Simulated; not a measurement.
**GaAs(101) (P6_3mc bulk, slab 11 Å thick): what a tunnelling microscope would see**

Aim: relax GaAs(101) (P6_3mc bulk, slab 11 Å thick), then simulate its STM images at several biases.

Program: an electronic-structure code. Level of theory: DFT PBE, scalar-relativistic, plane waves, PAW. These are calculated values, not measurements.

## Step 1: The structure to begin with

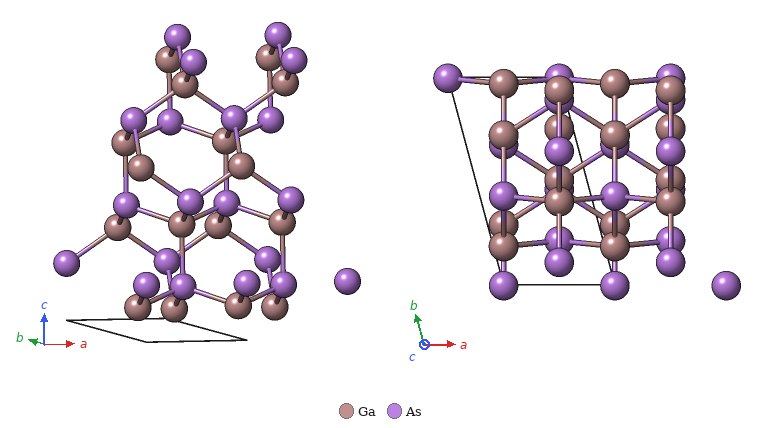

The starting structure, seen from the side (left, normal up) and from above (right) (gallium pink, arsenic purple; 2×1 surface cells, with atoms on the cell's edges repeated; the outline under the slab is one cell, and the vacuum is left out).

Structure file:

```cif
data_structure
_symmetry_space_group_name_H-M 'Cm'
_symmetry_Int_Tables_number 8
_cell_length_a 14.8780
_cell_length_b 3.9936
_cell_length_c 30.8417
_cell_angle_alpha 90.000
_cell_angle_beta 90.000
_cell_angle_gamma 90.000
_cell_volume 1832.51
loop_
_atom_site_label
_atom_site_type_symbol
_atom_site_symmetry_multiplicity
_atom_site_Wyckoff_symbol
_atom_site_fract_x
_atom_site_fract_y
_atom_site_fract_z
_atom_site_occupancy
Ga1 Ga 2 a 0.37610 0.50000 0.32424 1
Ga2 Ga 2 a 0.14411 0.00000 0.34078 1
As1 As 2 a 0.22950 0.50000 0.36137 1
As2 As 2 a 0.49752 0.50000 0.37792 1
Ga3 Ga 2 a 0.48417 0.00000 0.42352 1
Ga4 Ga 2 a 0.25218 0.50000 0.44007 1
As3 As 2 a 0.33758 0.00000 0.46065 1
As4 As 2 a 0.10559 0.50000 0.47720 1
Ga5 Ga 2 a 0.09225 0.00000 0.52280 1
Ga6 Ga 2 a 0.36026 0.00000 0.53935 1
As5 As 2 a 0.44566 0.50000 0.55993 1
As6 As 2 a 0.21367 0.00000 0.57648 1
Ga7 Ga 2 a 0.20033 0.50000 0.62208 1
Ga8 Ga 2 a 0.46834 0.50000 0.63863 1
As7 As 2 a 0.05373 0.50000 0.65922 1
As8 As 2 a 0.32175 0.50000 0.67576 1
```

Slab cut from the bulk at the bulk's listed lattice constants, lower half held.

## Step 2: Relaxing the atoms

Input file input.yaml:

```yaml
crystal:
  lattice:
    - [3.99359044, 0.0, 0.0]
    - [-1.99679522, 7.43897894, 0.0]
    - [0.0, 0.0, 30.8417324913]
  atoms:
    - { symbol: Ga, position: [0.8760956, 0.75219119, 0.3242360008] }
    - { symbol: Ga, position: [0.14410835, 0.28821672, 0.3407830153] }
    - { symbol: As, position: [0.72950378, 0.45900756, 0.3613706662] }
    - { symbol: As, position: [0.99751654, 0.99503309, 0.3779176808] }
    - { symbol: Ga, position: [0.48417219, 0.96834438, 0.4235181069] }
    - { symbol: Ga, position: [0.75218495, 0.50436991, 0.4400651215] }
    - { symbol: As, position: [0.33758038, 0.67516075, 0.4606527724] }
    - { symbol: As, position: [0.60559313, 0.21118628, 0.4771997869] }
    - { symbol: Ga, position: [0.09224879, 0.18449757, 0.5228002131] }
    - { symbol: Ga, position: [0.36026155, 0.7205231, 0.5393472276] }
    - { symbol: As, position: [0.94565697, 0.89131394, 0.5599348785] }
    - { symbol: As, position: [0.21366973, 0.42733947, 0.5764818931] }
    - { symbol: Ga, position: [0.70032539, 0.40065076, 0.6220823192] }
    - { symbol: Ga, position: [0.96833814, 0.93667629, 0.6386293338] }
    - { symbol: As, position: [0.55373357, 0.10746713, 0.6592169847] }
    - { symbol: As, position: [0.82174633, 0.64349266, 0.6757639992] }
basis:
  ecutwfc: 420.0
  fft_grid_basis: typed
kpoints:
  mp_grid: { grid: [7, 4, 1] }
hamiltonian:
  xc: pbe
  pseudopotentials: { kind: paw }
scf:
  occupations: { method: gaussian, width: 0.05 }
output:
  forces: true
  eigenvalues: true
efield:
  axis: 3
  dipole_correction: true
  ramp_width: 0.04
relax:
  adjacent_minimum: "off"
  f_tol: 0.04
  max_steps: 40
  constraints: [{ sites: [0, 1, 2, 3, 4, 5, 6, 7] }]
```

On the command line:

```console
$ dft run input.yaml --threads 4 --pin off --max-ram 8847MiB --backend cpu --events-out ev --progress --plain --runs-dir out
```

The program printed:

```text
Warning: crystal.symmetry: narrowed to the stabiliser of the k-point mesh — unitary ops 2 → 1; excluded 1 operation that carries a point of the 7×4×1 mesh (shift [0, 0, 0]) off the mesh (the run samples exactly the mesh kpoints.mp_grid names, as under crystal.symmetry.detect: false, and its converged state has the mesh's symmetry, not the crystal's; ε∞, the Born charges and the force constants of a linear response (`dielectric:` by the response, `phonons.method: dfpt`) are averaged over those of the crystal's operations that the state keeps within a tolerance, where `mesh_tensors`, `unaveraged_element` or `gamma_mean_max_change_ev_ang2` stands beside them; a row that `dielectric.field_direction` solves alone is averaged likewise, with nothing beside; a Γ-centred mesh of equal divisions is mapped onto itself by every operation and keeps the whole group, as does a half-shifted one under kpoints.further_shifts: images)
Warning: RAYON_NUM_THREADS=4 ignored (pool sized by the plan → 4); use --threads N
Engine: dft, aarch64-unknown-linux-gnu
Pseudopotentials: kind: paw
Pseudopotential: Ga, paw, valence charge 13, recommended cutoff 420 eV (normal), Ga.paw
Pseudopotential: As, paw, valence charge 15, recommended cutoff 420 eV (normal), As.paw
Functional definition: PBE
  parameter kappa = 0.804
  parameter beta = 0.06672455060314922
  exchange = pbe_x(kappa = kappa, mu = beta*pi^2/3)
  correlation = pbe_c(beta = beta)
Crystal: 16 atoms, lattice volume = 916.253 Å³
Basis set: ecut = 420 eV, 17869 PW (Γ), exchange–correlation on 54×108×432 points (8 copies of the dense FFT grid, shifted against one another)
Bands: 135, of which v1, the nominal top of the filled ones, is band 112 counted from 1 (111 counted from 0)
Symmetry: 1 space group operations
k-points: 15 of 28 (time reversal used)
Non-local potential: Ga, projectors of the file, l = 0: 2, l = 1: 2, l = 2: 3, l = 3: 1
Non-local potential: As, projectors of the file, l = 0: 2, l = 1: 2, l = 2: 3, l = 3: 1
PAW form: soft (Blöchl's): semilocal exchange-correlation on the pseudo side does not see the compensation charge
PAW one-centre angular grid: Ga, 590 points (default); XC on 64 Gauss nodes
PAW one-centre angular grid: As, 590 points (default); XC on 64 Gauss nodes
Initial density: superposition of atomic densities (neutral atoms: chi_scale 0, normalization atom), corrected by the library's trained network
Initial wavefunctions: pseudopotential atomic-orbital guess
Functional: x = pbe(κ = 0.804, μ = 0.2195149727645171), c = pbe(β = 0.06672455060314922)
SCF iter   1: F=—  HF=-69113.648154 eV  |F-HF|=—  |Δ(HF+E_count)|=         —  Δρ=3.27e-3  dr2=3.08e0  ethr=1.77e-3  p=-0.208 e·Å  D=-4.10e-2 V/Å  ΔV_dip=1.27 eV  dr2_dipole=1.39e0  V_vac-E_F(+/−)=5.59/4.32 eV  ⟨swp⟩=6.0  Hψ=7243  notcnv=0  defer=149
efield: sawtooth ramp at fractional position 0.9800 (placed from the atoms, in the widest stretch of the axis that holds none; the zero of the levels goes with the place), width 0.0400; the density the first Hamiltonian is built on has a dipole p = -0.208 e·Å; the dipole correction subtracts the counter field D = -4.10e-2 V/Å, which shifts the + side's vacuum level by +1.27 eV against the − side's; the planar-averaged density in the ramp window peaks in size at 1.1e-6 e/Å³
preconditioner: auto → LDOS  [metal: Δε(μ)=0.008 eV  Ē_g=13.977 eV  σ=0.050 eV  W_gap=0.09  n_scr=164 (ndim 8)  ℏωp=14.7 eV  f_vac=0.569  D(μ)=17.51/eV (n_scr^D=102)  β→1.0]
SCF iter   2: F=—  HF=-69113.563441 eV  |F-HF|=—  |Δ(HF+E_count)|=   8.47e-2  Δρ=1.89e-3  dr2=1.14e-1  ethr=1.38e-3  p=-0.223 e·Å  D=-4.40e-2 V/Å  ΔV_dip=1.36 eV  dr2_dipole=3.44e-3  V_vac-E_F(+/−)=5.62/4.26 eV  ⟨swp⟩=1.7  Hψ=2378  notcnv=0  defer=219
SCF iter   3: F=—  HF=-69113.556057 eV  |F-HF|=—  |Δ(HF+E_count)|=   7.38e-3  Δρ=1.16e-3  dr2=3.19e-2  ethr=5.11e-5  p=-0.219 e·Å  D=-4.32e-2 V/Å  ΔV_dip=1.33 eV  dr2_dipole=3.74e-4  V_vac-E_F(+/−)=5.65/4.32 eV  ⟨swp⟩=2.0  Hψ=2970  notcnv=0  defer=240
SCF iter   4: F=—  HF=-69113.551434 eV  |F-HF|=—  |Δ(HF+E_count)|=   4.62e-3  Δρ=8.41e-4  dr2=1.41e-2  ethr=1.42e-5  p=-0.219 e·Å  D=-4.33e-2 V/Å  ΔV_dip=1.33 eV  dr2_dipole=1.15e-5  V_vac-E_F(+/−)=5.65/4.32 eV  ⟨swp⟩=2.0  Hψ=3137  notcnv=0  defer=240
SCF iter   5: F=—  HF=-69113.547935 eV  |F-HF|=—  |Δ(HF+E_count)|=   3.50e-3  Δρ=3.32e-4  dr2=4.70e-3  ethr=6.28e-6  p=-0.218 e·Å  D=-4.31e-2 V/Å  ΔV_dip=1.33 eV  dr2_dipole=1.03e-3  V_vac-E_F(+/−)=5.66/4.33 eV  ⟨swp⟩=2.0  Hψ=2916  notcnv=0  defer=240
SCF iter   6: F=—  HF=-69113.547418 eV  |F-HF|=—  |Δ(HF+E_count)|=   5.18e-4  Δρ=1.35e-4  dr2=9.34e-4  ethr=2.10e-6  p=-0.218 e·Å  D=-4.31e-2 V/Å  ΔV_dip=1.33 eV  dr2_dipole=1.69e-4  V_vac-E_F(+/−)=5.67/4.34 eV  ⟨swp⟩=2.0  Hψ=2007  notcnv=0  defer=240
SCF iter   7: F=—  HF=-69113.547361 eV  |F-HF|=—  |Δ(HF+E_count)|=   5.63e-5  Δρ=5.32e-5  dr2=1.62e-4  ethr=4.17e-7  p=-0.218 e·Å  D=-4.31e-2 V/Å  ΔV_dip=1.33 eV  dr2_dipole=3.95e-5  V_vac-E_F(+/−)=5.68/4.35 eV  ⟨swp⟩=2.0  Hψ=2897  notcnv=0  defer=240
SCF iter   8: F=-69113.547341 eV  HF=-69113.547348 eV  |F-HF|=6.22e-6  |Δ(HF+E_count)|=   1.36e-5  Δρ=2.13e-5  dr2=1.21e-5  ethr=1.79e-8  p=-0.218 e·Å  D=-4.31e-2 V/Å  ΔV_dip=1.33 eV  dr2_dipole=4.11e-7  V_vac-E_F(+/−)=5.68/4.35 eV  ⟨swp⟩=13.6  Hψ=11541  notcnv=0
SCF 1 converged in 8 iterations: F = -69113.547341 eV  dr2 = 1.21e-5
relax step   1: F+E_penalty+E_count = -69113.54734149 eV  Δ(F+E_penalty+E_count) = +0.000e0 eV  max|allowed force component| = 4.378e-1 eV/Å  Δτ_max = 0.0000 Å  (8 SCF iters, dr2 threshold 4.00e-5 eV, accepted)
[... from here on, the SCF cycles and remarks between the steps are left out ...]
relax step   2: F+E_penalty+E_count = -69113.63420792 eV  Δ(F+E_penalty+E_count) = -8.687e-2 eV  max|allowed force component| = 2.106e-1 eV/Å  Δτ_max = 0.1925 Å  (8 SCF iters, dr2 threshold 1.20e-5 eV, accepted)
relax step   3: F+E_penalty+E_count = -69113.66162660 eV  Δ(F+E_penalty+E_count) = -2.742e-2 eV  max|allowed force component| = 1.743e-1 eV/Å  Δτ_max = 0.1679 Å  (11 SCF iters, dr2 threshold 2.77e-6 eV, accepted)
relax step   4: F+E_penalty+E_count = -69113.68616096 eV  Δ(F+E_penalty+E_count) = -2.453e-2 eV  max|allowed force component| = 2.259e-1 eV/Å  Δτ_max = 0.1928 Å  (9 SCF iters, dr2 threshold 7.02e-6 eV, accepted)
relax step   5: F+E_penalty+E_count = -69113.69565342 eV  Δ(F+E_penalty+E_count) = -9.492e-3 eV  max|allowed force component| = 1.577e-1 eV/Å  Δτ_max = 0.1050 Å  (6 SCF iters, dr2 threshold 3.50e-5 eV, accepted)
relax step   6: F+E_penalty+E_count = -69113.69901036 eV  Δ(F+E_penalty+E_count) = -3.357e-3 eV  max|allowed force component| = 4.461e-2 eV/Å  Δτ_max = 0.0601 Å  (6 SCF iters, dr2 threshold 1.21e-5 eV, accepted)
relax step   7: F+E_penalty+E_count = -69113.69960634 eV  Δ(F+E_penalty+E_count) = -5.960e-4 eV  max|allowed force component| = 2.081e-2 eV/Å  Δτ_max = 0.0186 Å  (7 SCF iters, accepted)
SCF converged after 7 iterations
Free energy (F): -69113.699606 eV
Harris-Foulkes:  -69113.699606 eV  (|F-HF|=3.26e-8)
Internal energy: -69113.687647 eV  (E = F + TS)
E sigma→0 (E₀):  -69113.693627 eV
Entropy (-TS):   -0.011960 eV (-0.747 meV/atom)
Fermi energy:    0.295944 eV
Dipole field:    D = -0.033827 V/Å  (p = -0.171286 e·Å, saw-weighted, corrected)
Work function:   Φ+ = 5.3953 eV   Φ− = 4.3520 eV
Levels:          The Fermi level and band energies are counted from a zero that moves with the ramp; work functions are not
--- Per-component energies (eV) ---
  E_band       = -4248.008340
  E_kinetic    = 1743.414493
  E_local      = -316354.729320  (includes V_loc(G=0)·N_el)
  E_nonlocal   = -1973.431133
  E_hartree    = 157423.301890
  E_xc         = -1182.071784
  E_vxc        = -1091.127686  (∫ρ·V_xc dr)
  E_paw        = -30583.857295  (= ΣΔE_a)
  E_vpaw       = -1419.368595  (= ΣTr[D̂ρ^β])
  E_aug_tail   = -0.000904  (compensation charges beyond the density's cutoff)
  E_efield     = 0.002897  (sawtooth field / dipole correction)
  E_vefield    = 0.668524  (∫n·V_field dr)
  E_ewald      = 121813.683509
  E_smearing   = -0.011960  (= −TS)
  E_closure    = 0.000000  (closes the sum)
  Σ components = -69113.699606   (vs F -69113.699606, Δ=0.00e0)
--- Forces (eV/Å), atoms counted from 1 ---
  atom   1  Ga     0.00455986     0.06765961    -1.24893567
  atom   2  Ga    -0.00412832    -0.13588425     0.63115549
  atom   3  As     0.00235662    -0.23224469    -0.34122669
  atom   4  As    -0.00401468     0.31908882     0.09258219
  atom   5  Ga     0.00016117     0.14941819     0.15783577
  atom   6  Ga     0.00148494    -0.26792779     0.38040679
  atom   7  As    -0.00098949     0.10398271     0.11572600
  atom   8  As     0.00072466    -0.00368548     0.22316548
  atom   9  Ga    -0.00006990     0.00198408    -0.01502755
  atom  10  Ga    -0.00061547     0.00963100    -0.02081363
  atom  11  As     0.00105035    -0.01118004     0.01654623
  atom  12  As     0.00017775     0.00056491    -0.00086279
  atom  13  Ga    -0.00023741    -0.00277421     0.00445144
  atom  14  Ga    -0.00062892    -0.00403597     0.00257012
  atom  15  As     0.00024813     0.00253521     0.00534441
  atom  16  As    -0.00008057     0.00284876    -0.00292005
  max |Σ_I F_I| component: 1.91e-5 eV/Å
--- Band table (eV; the first three rows and the last of 15) ---
  k-point 0: bands = ["-35.2534", "-35.2457", "-35.2107", "-35.1957", "-35.1930", "-35.1377", "-35.1374", "-35.1260", "-35.1245", "-35.1217", "-35.1184", "-35.1159", "-35.1139", "-35.0867", "-35.0780", "-34.9338", "-34.9256", "-34.9240", "-34.9196", "-34.9194", "-34.9138", "-34.9061", "-34.9022", "-34.8962", "-34.8926", "-34.6936", "-34.6875", "-34.6775", "-34.6771", "-34.6687", "-34.6661", "-34.6540", "-34.6523", "-34.5989", "-34.5976", "-34.4837", "-34.4717", "-34.4455", "-34.4126", "-34.3997", "-14.9510", "-14.9301", "-14.9054", "-14.8489", "-14.8200", "-14.8070", "-14.7802", "-14.7534", "-14.7248", "-14.7150", "-14.7107", "-14.6734", "-14.6643", "-14.6634", "-14.6537", "-14.4677", "-14.4540", "-14.4155", "-14.3935", "-14.3880", "-14.3846", "-14.3496", "-14.3383", "-14.3379", "-14.3330", "-14.3127", "-14.2513", "-14.2415", "-14.2279", "-14.1708", "-14.1206", "-14.0808", "-14.0659", "-14.0449", "-14.0275", "-14.0139", "-13.9963", "-13.9796", "-13.9784", "-13.9772", "-12.3029", "-11.7129", "-11.0779", "-10.8452", "-10.5916", "-10.3283", "-10.1757", "-9.2952", "-6.3944", "-6.2311", "-5.9781", "-5.8181", "-5.4391", "-4.4222", "-2.8820", "-2.7393", "-2.5028", "-1.8944", "-1.8153", "-1.7426", "-1.6364", "-1.2902", "-1.1736", "-1.1268", "-1.0111", "-0.7835", "-0.5844", "-0.4838", "-0.2373", "-0.0159", "0.1268", "0.1902", "0.8245", "1.4585", "1.5907", "1.7688", "1.9374", "2.0823", "2.1826", "2.4266", "2.8085", "3.3178", "3.5229", "3.8423", "3.8649", "4.1660", "4.2346", "4.4114", "4.5783", "4.5987", "4.6721", "5.1931", "5.2793", "5.4819", "5.4899"]
[... 3 lines left out ...]
--- Relaxed structure (7 steps of the walk, 7 accepted, 0 SCFs on fresh bases) ---
  F+E_penalty+E_count = -69113.69960634 eV   max|allowed force component| = 2.081e-2 eV/Å
  atoms:
    - { symbol: Ga, position: [0.8760955950000001, 0.75219119, 0.3242360007999999] }
    - { symbol: Ga, position: [0.14410836000000005, 0.28821672, 0.34078301529999994] }
    - { symbol: As, position: [0.72950378, 0.45900756000000004, 0.36137066619999997] }
    - { symbol: As, position: [0.9975165450000001, 0.9950330900000001, 0.3779176808] }
    - { symbol: Ga, position: [0.48417219000000017, 0.9683443800000001, 0.42351810689999997] }
    - { symbol: Ga, position: [0.752184955, 0.5043699100000001, 0.4400651215] }
    - { symbol: As, position: [0.33758037500000004, 0.6751607500000001, 0.4606527724] }
    - { symbol: As, position: [0.6055931400000001, 0.21118628000000003, 0.4771997869] }
    - { symbol: Ga, position: [0.09332667074835906, 0.18660800705600772, 0.5244774904919497] }
    - { symbol: Ga, position: [0.358903277853295, 0.7184517518454554, 0.5418827470577414] }
    - { symbol: As, position: [0.9465568685825274, 0.8939719005412404, 0.5624327545278643] }
    - { symbol: As, position: [0.21308176835565645, 0.42589986421561654, 0.5787899653929811] }
    - { symbol: Ga, position: [0.7013143058194281, 0.40217082008912114, 0.6266693903092599] }
    - { symbol: Ga, position: [0.946706031765181, 0.8928095268071657, 0.6463826078497465] }
    - { symbol: As, position: [0.5417032282108911, 0.08281038332730704, 0.6509747494969781] }
    - { symbol: As, position: [0.8073533766415988, 0.6131180340309366, 0.6873976870348282] }
```

It took 10 min on 4 threads of Arm Neoverse V1, shared host; peak memory 3.2 GiB.

The steps of the relaxation:

```csv
step,E - E(step 1) (eV/cell),largest force component (eV/Å)
1,0.0000,0.4378
2,-0.0869,0.2106
3,-0.1143,0.1743
4,-0.1388,0.2259
5,-0.1483,0.1577
6,-0.1517,0.0446
7,-0.1523,0.0208
```

Step 1 is the start.

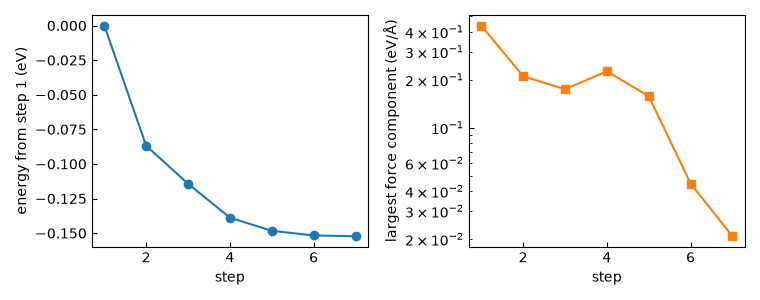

Energy and largest force along the relaxation.

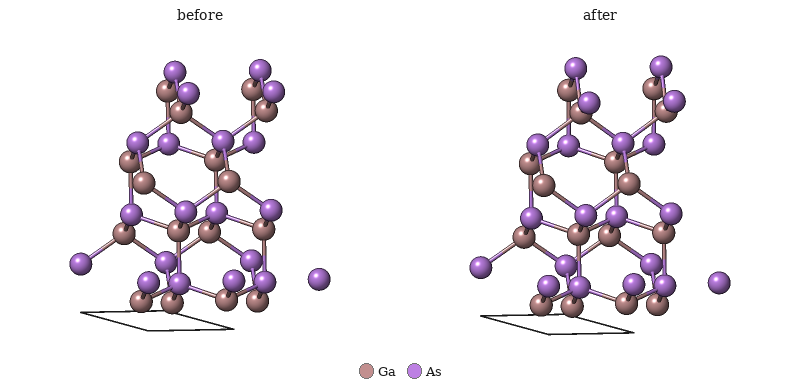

Before and after, at one scale.

A dipole layer in the vacuum cancels the field that periodic copies would set up if the slab's two faces differ.

Atoms 1, 2, 3, 4, 5, 6, 7, 8, counted from 1, stay fixed.

This gives work function 5.40 eV (top face), 4.35 eV (bottom face); dipole along +c -0.171 e·Å per cell.

(Part 1 of 2 ends here.)
